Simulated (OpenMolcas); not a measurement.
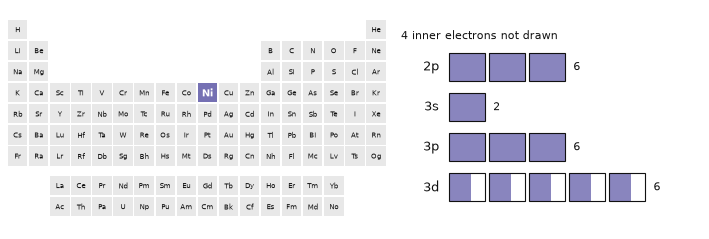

Left, the place of nickel in the periodic table; right, the outer shells of the leading configuration of the lowest level: a box for each of the 2l + 1 orbitals, shaded by the share of the shell that is filled, with the electron count at the right.

# Multiconfigurational calculation: Ni⁴⁺ (part 1 of 2)

- system: Ni⁴⁺, among 6 point charges of −2 e at 2.06 Å, trigonal prism (D3h), axial distortion 0.94, whose field is part of the energies.
- method: state-averaged CASSCF, active space 6 electrons in the shell 3d, basis ANO-RCC-VDZP, DKH2 scalar Hamiltonian, spin-orbit coupling by RASSI with atomic mean-field integrals (OpenMolcas)

**Output (extracts)**
```
--- SEWARD ---
Basis set label: NI.ANO-RCC...5S4P2D1F.

      Electronic valence basis set:
      ------------------
      Associated Effective Charge  28.000000 au
      Associated Actual Charge     28.000000 au
      Nuclear Model: Point charge

      Shell  nPrim  nBasis  Cartesian Spherical Contaminant
         s      21       5        X
         p      15       4        X
         d      10       2                 X
         f       6       1                 X
                  Relativistic Douglas-Kroll-Hess integrals:
                    - DKH order of Hamiltonian: 2
                    - DKH order of Properties : 0
                  Atomic mean-field integrals
--- RASSCF ---
Wave function specifications:
      -----------------------------

      Number of closed shell electrons          18
      Number of electrons in active shells       6
      Max number of holes in RAS1 space          0
      Max nr of electrons in RAS3 space          0
      Number of inactive orbitals                9
      Number of active orbitals                  5
      Number of secondary orbitals              20
      Spin quantum number                      2.0
      State symmetry                             1
Orbital specifications:
      -----------------------

      Symmetry species                           1
                                                 a
      Frozen orbitals                            0
      Inactive orbitals                          9
      Active orbitals                            5
      RAS1 orbitals                              0
      RAS2 orbitals                              5
      RAS3 orbitals                              0
      Secondary orbitals                        20
      Deleted orbitals                           0
      Number of basis functions                 34
      Number of CSFs                             5
      Number of root(s) required                 5
      Iter CI   SX   CI       RASSCF       Energy    max ROT     max BLB   max BLB  Level Ln srch  Step   QN
          iter iter root      energy       change     param      element    value   shift minimum  type update
 Nr of preliminary CI iterations:   1
      Total energies have been shifted. Add                -1000.00 au
        1   1    6    0  -526.44006761    0.00E+00   2.09E-01*  11  24 1  8.72E-01*  0.00   0.00    SX    NO
        2   1    7    0  -527.28668017   -8.47E-01* -3.97E-02    7  20 1  4.10E-01*  0.00   0.00    SX    NO
        3   1    6    0  -527.32299728   -3.63E-02* -3.31E-02    9  22 1 -1.01E-01*  0.00   0.00    SX    NO
        4   1    6    0  -527.33045214   -7.45E-03* -1.80E-02    7  20 1  7.52E-02*  0.00   0.00    SX    NO
        5   1    6    0  -527.33274796   -2.30E-03* -6.66E-03    9  22 1 -4.21E-02*  0.00   0.63    QN   YES
        6   1    5    0  -527.33404325   -1.30E-03* -3.08E-04    9  22 1 -1.22E-03*  0.00   1.04    QN   YES
        7   1    3    0  -527.33404524   -1.98E-06* -5.60E-06    7  20 1  5.83E-05   0.00   1.00    QN   YES
        8   1    3    0  -527.33404524   -1.37E-09  -1.97E-06    7  20 1  7.17E-06   0.00   1.13    QN   YES
      Convergence after  8 iterations
        9   1    3    0  -527.33404524   -2.64E-11  -1.97E-06   12  16 1 -8.55E-07   0.00   1.13    QN   YES
      Natural orbitals and occupation numbers for root  1
      sym 1:   2.000000   1.000000   1.000000   1.000000   1.000000
      Natural orbitals and occupation numbers for root  2
      sym 1:   1.000000   1.000000   1.000000   1.000000   2.000000
      Natural orbitals and occupation numbers for root  3
      sym 1:   1.000000   1.000000   2.000000   1.000000   1.000000
::    RASSCF root number  1 Total energy:  -1527.34717960
::    RASSCF root number  2 Total energy:  -1527.34717960
::    RASSCF root number  3 Total energy:  -1527.32602011
::    RASSCF root number  4 Total energy:  -1527.32492345
::    RASSCF root number  5 Total energy:  -1527.32492343
--- RASSCF ---
Wave function specifications:
      -----------------------------

      Number of closed shell electrons          18
      Number of electrons in active shells       6
      Max number of holes in RAS1 space          0
      Max nr of electrons in RAS3 space          0
      Number of inactive orbitals                9
      Number of active orbitals                  5
      Number of secondary orbitals              20
      Spin quantum number                      1.0
      State symmetry                             1
Orbital specifications:
      -----------------------

      Symmetry species                           1
                                                 a
      Frozen orbitals                            0
      Inactive orbitals                          9
      Active orbitals                            5
      RAS1 orbitals                              0
      RAS2 orbitals                              5
      RAS3 orbitals                              0
      Secondary orbitals                        20
      Deleted orbitals                           0
      Number of basis functions                 34
      Number of CSFs                            45
      Number of root(s) required                45
      Iter CI   SX   CI       RASSCF       Energy    max ROT     max BLB   max BLB  Level Ln srch  Step   QN
          iter iter root      energy       change     param      element    value   shift minimum  type update
 Nr of preliminary CI iterations:   1
      Total energies have been shifted. Add                -1000.00 au
        1   1    6    0  -527.13060970    0.00E+00  -8.97E-03   11  24 1 -2.40E-02*  0.00   0.00    SX    NO
        2   1    6    0  -527.13124559   -6.36E-04* -3.72E-03    9  22 1 -1.90E-02*  0.00   0.00    SX    NO
        3   1    5    0  -527.13136459   -1.19E-04* -2.44E-03    9  22 1  9.07E-03*  0.00   0.00    SX    NO
        4   1    5    0  -527.13140517   -4.06E-05* -1.44E-03    9  22 1 -5.72E-03*  0.00   0.00    SX    NO
        5   1    5    0  -527.13141980   -1.46E-05* -5.40E-04    9  22 1  3.40E-03*  0.00   0.63    QN   YES
        6   1    3    0  -527.13142798   -8.18E-06*  1.13E-06   11  24 1 -4.49E-06   0.00   1.00    QN   YES
        7   1    2    0  -527.13142798   -2.36E-11   3.93E-08    8  21 1 -2.34E-07   0.00   1.02    QN   YES
      Convergence after  7 iterations
        8   1    2    0  -527.13142798    2.27E-13   3.93E-08    7  20 1 -3.05E-08   0.00   1.02    QN   YES
      Natural orbitals and occupation numbers for root  1
      sym 1:   1.411740   0.839032   0.839034   1.498457   1.411737
      Natural orbitals and occupation numbers for root  2
      sym 1:   1.411739   0.838970   0.838971   1.498579   1.411741
      Natural orbitals and occupation numbers for root  3
      sym 1:   1.826938   1.051930   1.051726   1.104616   0.964790
::    RASSCF root number  1 Total energy:  -1527.20832410
::    RASSCF root number  2 Total energy:  -1527.20832136
::    RASSCF root number  3 Total energy:  -1527.20740702
::    RASSCF root number  4 Total energy:  -1527.20740702
::    RASSCF root number  5 Total energy:  -1527.20721596
::    RASSCF root number  6 Total energy:  -1527.20721596
::    RASSCF root number  7 Total energy:  -1527.20610765
::    RASSCF root number  8 Total energy:  -1527.20510311
::    RASSCF root number  9 Total energy:  -1527.20510311
::    RASSCF root number 10 Total energy:  -1527.19406896
::    RASSCF root number 11 Total energy:  -1527.19406896
::    RASSCF root number 12 Total energy:  -1527.18995956
::    RASSCF root number 13 Total energy:  -1527.18995956
::    RASSCF root number 14 Total energy:  -1527.18746739
::    RASSCF root number 15 Total energy:  -1527.18549550
::    RASSCF root number 16 Total energy:  -1527.18549550
::    RASSCF root number 17 Total energy:  -1527.18421259
::    RASSCF root number 18 Total energy:  -1527.18420370
::    RASSCF root number 19 Total energy:  -1527.17734035
::    RASSCF root number 20 Total energy:  -1527.17691532
::    RASSCF root number 21 Total energy:  -1527.17691532
::    RASSCF root number 22 Total energy:  -1527.17022171
::    RASSCF root number 23 Total energy:  -1527.16861745
::    RASSCF root number 24 Total energy:  -1527.16861744
::    RASSCF root number 25 Total energy:  -1527.16828846
::    RASSCF root number 26 Total energy:  -1527.16828846
::    RASSCF root number 27 Total energy:  -1527.16577552
::    RASSCF root number 28 Total energy:  -1527.16577552
::    RASSCF root number 29 Total energy:  -1527.16215510
::    RASSCF root number 30 Total energy:  -1527.16214474
--- RASSCF ---
Wave function specifications:
      -----------------------------

      Number of closed shell electrons          18
      Number of electrons in active shells       6
      Max number of holes in RAS1 space          0
      Max nr of electrons in RAS3 space          0
      Number of inactive orbitals                9
      Number of active orbitals                  5
      Number of secondary orbitals              20
      Spin quantum number                      0.0
      State symmetry                             1
Orbital specifications:
      -----------------------

      Symmetry species                           1
                                                 a
      Frozen orbitals                            0
      Inactive orbitals                          9
      Active orbitals                            5
      RAS1 orbitals                              0
      RAS2 orbitals                              5
      RAS3 orbitals                              0
      Secondary orbitals                        20
      Deleted orbitals                           0
      Number of basis functions                 34
      Number of CSFs                            50
      Number of root(s) required                50
      Iter CI   SX   CI       RASSCF       Energy    max ROT     max BLB   max BLB  Level Ln srch  Step   QN
          iter iter root      energy       change     param      element    value   shift minimum  type update
 Nr of preliminary CI iterations:   1
      Total energies have been shifted. Add                -1000.00 au
        1   1    6    0  -527.03052872    0.00E+00  -3.20E-03   11  24 1 -8.50E-03*  0.00   0.00    SX    NO
        2   1    5    0  -527.03068774   -1.59E-04* -1.34E-03    9  22 1 -9.54E-03*  0.00   0.00    SX    NO
        3   1    5    0  -527.03071750   -2.98E-05* -8.80E-04    9  22 1  4.55E-03*  0.00   0.00    SX    NO
        4   1    5    0  -527.03072774   -1.02E-05* -5.19E-04    9  22 1 -2.89E-03*  0.00   0.00    SX    NO
        5   1    5    0  -527.03073143   -3.70E-06* -1.95E-04    9  22 1  1.71E-03*  0.00   0.62    QN   YES
        6   1    2    0  -527.03073352   -2.09E-06*  2.68E-07   14  27 1 -9.79E-07   0.00   1.00    QN   YES
        7   1    2    0  -527.03073352   -3.64E-12  -3.84E-08    9  22 1 -1.60E-07   0.00   1.02    QN   YES
      Convergence after  7 iterations
        8   1    2    0  -527.03073352    4.55E-13  -3.84E-08    9  22 1 -1.24E-08   0.00   1.02    QN   YES
      Natural orbitals and occupation numbers for root  1
      sym 1:   1.547408   1.481038   0.712073   1.547408   0.712073
      Natural orbitals and occupation numbers for root  2
      sym 1:   1.763418   0.959434   0.714739   1.502827   1.059581
      Natural orbitals and occupation numbers for root  3
      sym 1:   1.502790   1.059595   0.959435   1.763441   0.714739
::    RASSCF root number  1 Total energy:  -1527.14871563
::    RASSCF root number  2 Total energy:  -1527.14719439
::    RASSCF root number  3 Total energy:  -1527.14719439
::    RASSCF root number  4 Total energy:  -1527.14364803
::    RASSCF root number  5 Total energy:  -1527.14364803
::    RASSCF root number  6 Total energy:  -1527.14100991
::    RASSCF root number  7 Total energy:  -1527.14100949
::    RASSCF root number  8 Total energy:  -1527.13699300
::    RASSCF root number  9 Total energy:  -1527.13699300
::    RASSCF root number 10 Total energy:  -1527.12766269
::    RASSCF root number 11 Total energy:  -1527.12766269
::    RASSCF root number 12 Total energy:  -1527.12753654
::    RASSCF root number 13 Total energy:  -1527.12753403
::    RASSCF root number 14 Total energy:  -1527.12736966
::    RASSCF root number 15 Total energy:  -1527.12736966
::    RASSCF root number 16 Total energy:  -1527.12568549
::    RASSCF root number 17 Total energy:  -1527.12568549
::    RASSCF root number 18 Total energy:  -1527.12320242
::    RASSCF root number 19 Total energy:  -1527.12320242
::    RASSCF root number 20 Total energy:  -1527.12119688
::    RASSCF root number 21 Total energy:  -1527.12119688
::    RASSCF root number 22 Total energy:  -1527.12101650
::    RASSCF root number 23 Total energy:  -1527.09715615
::    RASSCF root number 24 Total energy:  -1527.07642621
::    RASSCF root number 25 Total energy:  -1527.07493421
::    RASSCF root number 26 Total energy:  -1527.07493420
::    RASSCF root number 27 Total energy:  -1527.07026257
::    RASSCF root number 28 Total energy:  -1527.07026257
::    RASSCF root number 29 Total energy:  -1527.04561444
::    RASSCF root number 30 Total energy:  -1527.04207568
```

(Continued in part 2.) Outcome of the run: converged.

Time and hardware: the OpenMolcas run behind this took 20 s on one thread (processor not recorded). The command was `OMP_NUM_THREADS=1 MOLCAS_MEM=1689 MOLCAS_PROJECT=a pymolcas a.inp > a.log`.
